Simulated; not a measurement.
# GaPH₂ (singlet): correlated methods under varied settings at a displaced geometry (v1)

What do other methods and options give for GaPH₂ (singlet) at this geometry, and how long do they take?

Method: the settings change from run to run; program: unnamed code, Gaussian basis.

26 further runs of the same task are left out: 10 for a known fault of the program, 5 that didn't finish, 11 set aside as unsound or not needed.

## (1) What is computed

The geometry is a PBE0/def2-TZVP stationary point (not a proven minimum) with its atoms shifted at random (size 0.040 Å). No spin-orbit coupling is included. The filled d shell of Ga may be among the frozen orbitals whatever the setting's name suggests; the logs give the count.

4 atoms, charge 0, spin multiplicity 1.

Atoms are counted from 1 here; the program's logs count them from 0.

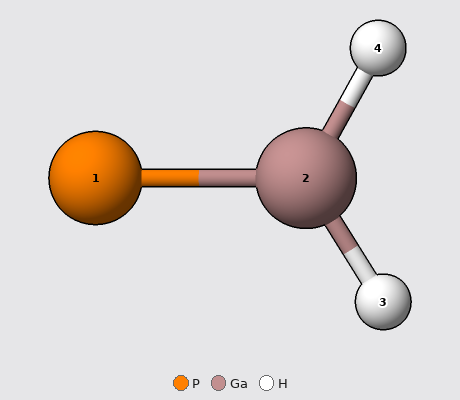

The structure; phosphorus orange, gallium pink, hydrogen white; atoms are numbered from 1 in the order of the file.

## (2) BCCD/cc-pVDZ

Contents of in.yaml:

```yaml
crystal:
  periodic: [false, false, false]
  atoms:
    - {symbol: P, position_ang: [0.000649, 0.010727, 1.563908]}
    - {symbol: Ga, position_ang: [-0.000184, -0.005416, -0.653147]}
    - {symbol: H, position_ang: [0.047780, -1.316659, -1.453861]}
    - {symbol: H, position_ang: [-0.054997, 1.361633, -1.424059]}
basis:
  gaussian: {orbitals: cc-pVDZ}
magnetization: {spin_polarized: false}
hamiltonian: {xc: {name: PBE}}
correlation: {method: bccd, electrons: valence}
accuracy: high
```

Command:

```sh
> dft run in.yaml --threads 1 --pin off --events-out ev --progress --plain --max-ram 2393MiB
```

The program printed, cut to the lines that bear on the results:

```text
Functional definition: PBE
  name "PBE"
  cite "Perdew, Burke & Ernzerhof, Phys. Rev. Lett. 77, 3865 (1996) doi:10.1103/PhysRevLett.77.3865"
  parent pbe
[...]
1159 factors; integrals over basis functions are off by at most 4.6e-9 eV
[...]
mean field -61683.25994812 eV, -2266.8179926780 hartree, gradient 5.5e-8 eV, S^2 0.000000; 0 other end points of the search recorded, 0 dependent functions left out; unrestricted orbitals would lower it
[...]
unrestricted determinant -61635.58073431 eV, -2265.0658138886 hartree, S^2 0.9942
14 core orbitals not correlated: weight in the atoms' cores, before any rotation towards them, 1.000 or more for the frozen orbitals, at most 0.000 for the correlated occupied ones
reference -61633.37482820 eV, -2264.9847483345 hartree; 10, 10 occupied and 31, 31 virtual orbitals, 1159 factors
second order -5.72376339 eV of doubles, -0.84134933 eV of singles
cycle   1  -6.66196192 eV  change   -1.2e-1 eV  update   1.1e-1
[...]
cycle  35  -7.07561187 eV  change   1.4e-10 eV  update   1.3e-9
Total energy: -61640.45044007 eV, -2265.2447722748 hartree
```

Run time: 8 s. Hardware: 1 thread of Arm Neoverse V2, shared host.

From the report: correlation -7.0756 eV; largest double amplitude 0.14.

## (3) CCSD on RHF/def2-SVP

Changes to in.yaml since step 2:

```diff
@@ -8,6 +8,5 @@
 basis:
-  gaussian: {orbitals: cc-pVDZ}
+  gaussian: {orbitals: def2-SVP}
 magnetization: {spin_polarized: false}
-hamiltonian: {xc: {name: PBE}}
-correlation: {method: bccd, electrons: valence}
-accuracy: high
+correlation: {method: ccsd, electrons: outside_noble_gas, diis_vectors: 12}
+output: {forces: true}
```

Same command.

The program printed, cut to the lines that bear on the results:

```text
Functional definition: HF
  name "HF"
  cite "Fock, Z. Phys. 61, 126 (1930) doi:10.1007/BF01340294"
  parent pbe
[...]
584 factors; integrals over basis functions are off by at most 1.2e-3 eV
[...]
mean field -61625.76666941 eV, -2264.7051536559 hartree, gradient 3.0e-6 eV, S^2 0.000000; 5 other end points of the search recorded, 0 dependent functions left out; unrestricted orbitals would lower it
determinant -61625.76666941 eV, -2264.7051536559 hartree, with singles and doubles -61631.02457295 eV, -2264.8983780471 hartree
determinant -61624.82614892 eV, -2264.6705901655 hartree, with singles and doubles -61630.03883012 eV, -2264.8621526661 hartree
19 core orbitals not correlated: weight in the atoms' cores, before any rotation towards them, 0.997 or more for the frozen orbitals, at most 0.002 for the correlated occupied ones
reference -61625.76666941 eV, -2264.7051536559 hartree; 5, 5 occupied and 36, 36 virtual orbitals, 584 factors
second order -4.17029516 eV of doubles, -0.00000000 eV of singles
cycle   1  -5.25939717 eV  change   -1.5e-3 eV  update   3.4e-3
[...]
cycle  13  -5.26307595 eV  change    1.4e-7 eV  update   3.1e-7
[...]
Total energy: -61631.02974536 eV, -2264.8985681295 hartree
Atom 0 at     0.000649     0.010727     1.563908 Å, force     0.001404     0.004394     0.481731 eV/Å
Atom 1 at    -0.000184    -0.005416    -0.653147 Å, force    -0.020143     0.412639    -0.206735 eV/Å
Atom 2 at     0.047780    -1.316659    -1.453861 Å, force     0.025832    -0.646142    -0.268325 eV/Å
Atom 3 at    -0.054997     1.361633    -1.424059 Å, force    -0.007093     0.229109    -0.006671 eV/Å
Dipole moment:     0.001506    -0.020253     0.023455 e Å
```

Wall time 2.8 s (1 thread of Arm Neoverse V2, shared host).

From the report: correlation -5.2631 eV; T1 0.023; largest double amplitude 0.15.

## (4) MP2 on RHF/cc-pVDZ

Changes to in.yaml since step 3:

```diff
@@ -8,5 +8,4 @@
 basis:
-  gaussian: {orbitals: def2-SVP}
+  gaussian: {orbitals: cc-pVDZ, fitting: {mean_field: def2-universal-jkfit}}
 magnetization: {spin_polarized: false}
-correlation: {method: ccsd, electrons: outside_noble_gas, diis_vectors: 12}
-output: {forces: true}
+correlation: {method: mp2, electrons: valence}
```

Launched as before.

The program printed:

```text
Functional definition: HF
  name "HF"
  cite "Fock, Z. Phys. 61, 126 (1930) doi:10.1007/BF01340294"
  parent pbe
  exchange = exact_x
  correlation = 0
430 factors; integrals over basis functions are off by at most 3.7e-1 eV
mean field evaluation 1: about -61633.9642 eV, gradient 9.0e0 eV
mean field evaluation 2: about -61634.5364 eV, gradient 2.9e0 eV
mean field evaluation 4: about -61634.6219 eV, gradient 2.1e-1 eV
mean field evaluation 8: about -61634.5472 eV, gradient 1.2e0 eV
mean field evaluation 16: about -61634.5734 eV, gradient 3.3e0 eV
mean field -61634.62252316 eV, -2265.0306002787 hartree, gradient 1.4e-6 eV, S^2 0.000000; 4 other end points of the search recorded, 0 dependent functions left out; unrestricted orbitals would lower it
14 core orbitals not correlated: weight in the atoms' cores, before any rotation towards them, 1.000 or more for the frozen orbitals, at most 0.000 for the correlated occupied ones
reference -61634.62252316 eV, -2265.0306002787 hartree; 10, 10 occupied and 31, 31 virtual orbitals, 430 factors
second order -4.79605460 eV of doubles, -0.00000000 eV of singles
Total energy: -61639.41857776 eV, -2265.2068520342 hartree
```

Run time: 0.78 s. Hardware: 1 thread of Arm Neoverse V2, shared host.

## (5) CCSD(T) on RHF/def2-SVPD

Changes to in.yaml since step 4:

```diff
@@ -8,4 +8,6 @@
 basis:
-  gaussian: {orbitals: cc-pVDZ, fitting: {mean_field: def2-universal-jkfit}}
+  gaussian: {orbitals: def2-SVPD}
 magnetization: {spin_polarized: false}
-correlation: {method: mp2, electrons: valence}
+correlation: {method: ccsd_t, electrons: valence, diis_vectors: 12}
+scf: {lower_state_search: off}
+output: {forces: true}
```

The command is unchanged.

The program printed, cut to the lines that bear on the results:

```text
Functional definition: HF
  name "HF"
  cite "Fock, Z. Phys. 61, 126 (1930) doi:10.1007/BF01340294"
  parent pbe
[...]
740 factors; integrals over basis functions are off by at most 1.2e-3 eV
[...]
mean field -61625.88071090 eV, -2264.7093446032 hartree, gradient 2.9e-6 eV, S^2 0.000000; 0 other end points of the search recorded, 0 dependent functions left out; unrestricted orbitals would lower it
14 core orbitals not correlated: weight in the atoms' cores, before any rotation towards them, 1.000 or more for the frozen orbitals, at most 0.000 for the correlated occupied ones
reference -61625.88071090 eV, -2264.7093446032 hartree; 10, 10 occupied and 54, 54 virtual orbitals, 740 factors
second order -8.62843504 eV of doubles, -0.00000000 eV of singles
cycle   1  -8.76107538 eV  change   -1.3e-1 eV  update   1.1e-1
[...]
cycle  20  -9.34283705 eV  change    8.1e-8 eV  update   2.6e-7
perturbative correction -0.35642180 eV, -0.0130982594 hartree
[...]
Total energy: -61635.57996974 eV, -2265.0657857913 hartree
Atom 0 at     0.000649     0.010727     1.563908 Å, force     0.001166     0.007234     0.358385 eV/Å
Atom 1 at    -0.000184    -0.005416    -0.653147 Å, force    -0.019513     0.383887    -0.330005 eV/Å
Atom 2 at     0.047780    -1.316659    -1.453861 Å, force     0.017148    -0.411302    -0.135470 eV/Å
Atom 3 at    -0.054997     1.361633    -1.424059 Å, force     0.001199     0.020181     0.107089 eV/Å
Dipole moment:     0.001310    -0.018586    -0.001601 e Å
Checks for a lower state left out: starts, cluster_reference, orbital_swaps, neighbouring_geometries, increment
```

It took 12 s on 1 thread of Arm Neoverse V2, shared host.

From the report: correlation -9.6993 eV; T1 0.020; largest double amplitude 0.14.

## (6) BCCD(T)/cc-pVDZ

Changes to in.yaml since step 5:

```diff
@@ -8,6 +8,7 @@
 basis:
-  gaussian: {orbitals: def2-SVPD}
+  gaussian: {orbitals: cc-pVDZ}
 magnetization: {spin_polarized: false}
-correlation: {method: ccsd_t, electrons: valence, diis_vectors: 12}
-scf: {lower_state_search: off}
+hamiltonian: {xc: {name: PBE0}}
+correlation: {method: bccd_t, electrons: outside_noble_gas}
+scf: {omitted_lower_state_checks: [cluster_reference]}
 output: {forces: true}
```

Same command.

The program printed, cut to the lines that bear on the results:

```text
Functional definition: PBE0
  name "PBE0"
  cite "Adamo & Barone, J. Chem. Phys. 110, 6158 (1999) doi:10.1063/1.478522"
  cite "Perdew, Burke & Ernzerhof, Phys. Rev. Lett. 77, 3865 (1996) doi:10.1103/PhysRevLett.77.3865"
  parent pbe
[...]
600 factors; integrals over basis functions are off by at most 7.9e-4 eV
[...]
mean field -61685.12981680 eV, -2266.8867090848 hartree, gradient 2.5e-6 eV, S^2 0.000000; 2 other end points of the search recorded, 0 dependent functions left out; unrestricted orbitals would lower it
19 core orbitals not correlated: weight in the atoms' cores, before any rotation towards them, 0.997 or more for the frozen orbitals, at most 0.002 for the correlated occupied ones
reference -61634.02609581 eV, -2265.0086819775 hartree; 5, 5 occupied and 31, 31 virtual orbitals, 600 factors
second order -4.57260488 eV of doubles, -0.26351556 eV of singles
cycle   1  -5.35359721 eV  change   -5.2e-1 eV  update   8.3e-2
[...]
cycle  17  -5.68493950 eV  change   -1.2e-7 eV  update   5.3e-7
perturbative correction -0.17638599 eV, -0.0064820657 hartree
[...]
Total energy: -61639.88742130 eV, -2265.2240817163 hartree
Atom 0 at     0.000649     0.010727     1.563908 Å, force     0.001395     0.008722     0.775682 eV/Å
Atom 1 at    -0.000184    -0.005416    -0.653147 Å, force    -0.019290     0.395699    -0.414800 eV/Å
Atom 2 at     0.047780    -1.316659    -1.453861 Å, force     0.027621    -0.697275    -0.310912 eV/Å
Atom 3 at    -0.054997     1.361633    -1.424059 Å, force    -0.009725     0.292854    -0.049970 eV/Å
Dipole moment:     0.001397    -0.018831     0.003100 e Å
Checks for a lower state left out: cluster_reference
```

Wall time 4.5 s (1 thread of Arm Neoverse V2, shared host).

From the report: correlation -5.8613 eV; largest double amplitude 0.15.

## (7) CCSD(T) on RHF/cc-pVDZ

Changes to in.yaml since step 6:

```diff
@@ -10,5 +10,3 @@
 magnetization: {spin_polarized: false}
-hamiltonian: {xc: {name: PBE0}}
-correlation: {method: bccd_t, electrons: outside_noble_gas}
-scf: {omitted_lower_state_checks: [cluster_reference]}
-output: {forces: true}
+correlation: {method: ccsd_t, electrons: outside_noble_gas}
+scf: {lower_state_search: off}
```

Same command.

The program printed, cut to the lines that bear on the results:

```text
Functional definition: HF
  name "HF"
  cite "Fock, Z. Phys. 61, 126 (1930) doi:10.1007/BF01340294"
  parent pbe
[...]
600 factors; integrals over basis functions are off by at most 7.9e-4 eV
[...]
mean field -61634.62511837 eV, -2265.0306956508 hartree, gradient 1.7e-6 eV, S^2 0.000000; 0 other end points of the search recorded, 0 dependent functions left out
19 core orbitals not correlated: weight in the atoms' cores, before any rotation towards them, 0.998 or more for the frozen orbitals, at most 0.002 for the correlated occupied ones
reference -61634.62511837 eV, -2265.0306956508 hartree; 5, 5 occupied and 31, 31 virtual orbitals, 600 factors
second order -4.19471318 eV of doubles, -0.00000000 eV of singles
cycle   1  -4.93075486 eV  change   -7.4e-1 eV  update   8.2e-2
[...]
cycle  15  -5.31108051 eV  change   -1.4e-6 eV  update   2.1e-6
perturbative correction -0.16352728 eV, -0.0060095168 hartree
Total energy: -61640.09972617 eV, -2265.2318837763 hartree
Checks for a lower state left out: stability, starts, cluster_reference, orbital_swaps, neighbouring_geometries, increment
```

Run time: 0.63 s. Hardware: 1 thread of Arm Neoverse V2, shared host.

From the report: correlation -5.4746 eV; T1 0.023; largest double amplitude 0.15.

## (8) CCSD(T) on RHF/pcseg-2

Changes to in.yaml since step 7:

```diff
@@ -8,5 +8,5 @@
 basis:
-  gaussian: {orbitals: cc-pVDZ}
+  gaussian: {orbitals: pcseg-2}
 magnetization: {spin_polarized: false}
 correlation: {method: ccsd_t, electrons: outside_noble_gas}
-scf: {lower_state_search: off}
+output: {forces: true}
```

Launched as before.

The program printed, cut to the lines that bear on the results:

```text
Functional definition: HF
  name "HF"
  cite "Fock, Z. Phys. 61, 126 (1930) doi:10.1007/BF01340294"
  parent pbe
[...]
664 factors; integrals over basis functions are off by at most 9.0e-4 eV
[...]
mean field -61635.90291934 eV, -2265.0776539702 hartree, gradient 1.3e-6 eV, S^2 0.000000; 5 other end points of the search recorded, 0 dependent functions left out; unrestricted orbitals would lower it
determinant -61635.90291934 eV, -2265.0776539702 hartree, with singles and doubles -61642.19505212 eV, -2265.3088855850 hartree
determinant -61634.97717453 eV, -2265.0436334759 hartree, with singles and doubles -61641.24873068 eV, -2265.2741089134 hartree
19 core orbitals not correlated: weight in the atoms' cores, before any rotation towards them, 0.997 or more for the frozen orbitals, at most 0.003 for the correlated occupied ones
reference -61635.90291934 eV, -2265.0776539702 hartree; 5, 5 occupied and 81, 81 virtual orbitals, 664 factors
second order -5.09167311 eV of doubles, -0.00000000 eV of singles
cycle   1  -6.16881133 eV  change   -3.2e-1 eV  update   2.6e-2
[...]
cycle  17  -6.19123803 eV  change    3.6e-7 eV  update   4.1e-7
perturbative correction -0.24472567 eV, -0.0089935026 hartree
[...]
Total energy: -61642.33888304 eV, -2265.3141712738 hartree
Atom 0 at     0.000649     0.010727     1.563908 Å, force     0.001258     0.006386     0.455194 eV/Å
Atom 1 at    -0.000184    -0.005416    -0.653147 Å, force    -0.019323     0.398139    -0.164345 eV/Å
Atom 2 at     0.047780    -1.316659    -1.453861 Å, force     0.026058    -0.654352    -0.274716 eV/Å
Atom 3 at    -0.054997     1.361633    -1.424059 Å, force    -0.007993     0.249826    -0.016133 eV/Å
Dipole moment:     0.001426    -0.020047    -0.013113 e Å
```

Wall time 14 s (1 thread of Arm Neoverse V2, shared host); peak memory 0.38 GiB.

From the report: correlation -6.4360 eV; T1 0.022; largest double amplitude 0.14.

## (9) CISD/cc-pVDZ

Changes to in.yaml since step 8:

```diff
@@ -8,5 +8,5 @@
 basis:
-  gaussian: {orbitals: pcseg-2}
-magnetization: {spin_polarized: false}
-correlation: {method: ccsd_t, electrons: outside_noble_gas}
-output: {forces: true}
+  gaussian: {orbitals: cc-pVDZ}
+correlation: {active_space: {ras: {orbitals: [10, 0, 31], electrons: 20, max_holes: 2, max_particles: 2}, fixed_orbitals: true}}
+accuracy: high
+scf: {lower_state_search: off}
```

The command is unchanged.

The program printed:

```text
Functional definition: HF
  name "HF"
  cite "Fock, Z. Phys. 61, 126 (1930) doi:10.1007/BF01340294"
  parent pbe
  exchange = exact_x
  correlation = 0
these checks for a lower state are left out or cut short: stability, starts, cluster_reference, orbital_swaps, neighbouring_geometries, increment
1159 factors; integrals over basis functions are off by at most 4.6e-9 eV
mean field evaluation 1: about -61633.9563 eV, gradient 9.0e0 eV
mean field evaluation 2: about -61633.9646 eV, gradient 9.1e0 eV
mean field evaluation 4: about -61634.6212 eV, gradient 7.7e-1 eV
mean field evaluation 8: about -61634.6253 eV, gradient 1.1e-3 eV
mean field -61634.62531165 eV, -2265.0307027537 hartree, gradient 2.4e-8 eV, S^2 0.000000; 0 other end points of the search recorded, 0 dependent functions left out
reference -61634.62531165 eV, -2265.0307027537 hartree; 24, 24 occupied and 31, 31 virtual orbitals, 1159 factors
state -61639.99170598 eV, -2265.2279141078 hartree
Total energy: -61639.99170598 eV, -2265.2279141078 hartree
Checks for a lower state left out: stability, starts, cluster_reference, orbital_swaps, neighbouring_geometries, increment
```

Run time: 4.9 s. Hardware: 1 thread of Arm Neoverse V2, shared host.

From the report: 138,571 determinants.

## (10) CCSDT on RHF/def2-mTZVP

Changes to in.yaml since step 9:

```diff
@@ -8,5 +8,5 @@
 basis:
-  gaussian: {orbitals: cc-pVDZ}
-correlation: {active_space: {ras: {orbitals: [10, 0, 31], electrons: 20, max_holes: 2, max_particles: 2}, fixed_orbitals: true}}
-accuracy: high
+  gaussian: {orbitals: def2-mTZVP}
+magnetization: {spin_polarized: false}
+correlation: {method: ccsdt, electrons: outside_noble_gas}
 scf: {lower_state_search: off}
```

Same command.

The program printed, cut to the lines that bear on the results:

```text
Functional definition: HF
  name "HF"
  cite "Fock, Z. Phys. 61, 126 (1930) doi:10.1007/BF01340294"
  parent pbe
[...]
1004 factors; integrals over basis functions are off by at most 2.5e-7 eV
[...]
mean field -61635.44570111 eV, -2265.0608515102 hartree, gradient 1.6e-6 eV, S^2 0.000000; 0 other end points of the search recorded, 0 dependent functions left out
19 core orbitals not correlated: weight in the atoms' cores, before any rotation towards them, 0.997 or more for the frozen orbitals, at most 0.002 for the correlated occupied ones
reference -61635.44570111 eV, -2265.0608515102 hartree; 5, 5 occupied and 40, 40 virtual orbitals, 1004 factors
second order -3.82344277 eV of doubles, -0.00000000 eV of singles
cycle   1  -4.46621748 eV  change   -6.4e-1 eV  update   9.1e-2
[...]
cycle  27  -5.07286215 eV  change   -5.1e-7 eV  update   6.9e-7
Total energy: -61640.51856326 eV, -2265.2472757556 hartree
Checks for a lower state left out: stability, starts, cluster_reference, orbital_swaps, neighbouring_geometries, increment
```

It took 15 s on 1 thread of Arm Neoverse V2, shared host.

From the report: correlation -5.0729 eV; T1 0.031; largest double amplitude 0.22.

## (11) All runs side by side

```
                             level         correlated  functions  energy (eV)    time
    BCCD/cc-pVDZ (on PBE orbitals)            valence         55  -61640.4504     8 s
              CCSD on RHF/def2-SVP  outside noble gas         60  -61631.0297   2.8 s
                MP2 on RHF/cc-pVDZ            valence         55  -61639.4186  0.78 s
          CCSD(T) on RHF/def2-SVPD            valence         78  -61635.5800    12 s
BCCD(T)/cc-pVDZ (on PBE0 orbitals)  outside noble gas         55  -61639.8874   4.5 s
            CCSD(T) on RHF/cc-pVDZ  outside noble gas         55  -61640.0997  0.63 s
            CCSD(T) on RHF/pcseg-2  outside noble gas        105  -61642.3389    14 s
                      CISD/cc-pVDZ            valence         55  -61639.9917   4.9 s
           CCSDT on RHF/def2-mTZVP  outside noble gas         64  -61640.5186    15 s
```

## (12) What came out

| quantity | value |
| --- | --- |
| runs | 9 |
| quickest | CCSD(T) on RHF/cc-pVDZ, 0.63 s |
| slowest | CCSDT on RHF/def2-mTZVP, 15 s |

Total energies in different bases, with other cores or another treatment of relativity can't be set against each other. CCSDT on RHF/def2-mTZVP took 23 times as long as CCSD(T) on RHF/cc-pVDZ; the jobs differ in more than the method.
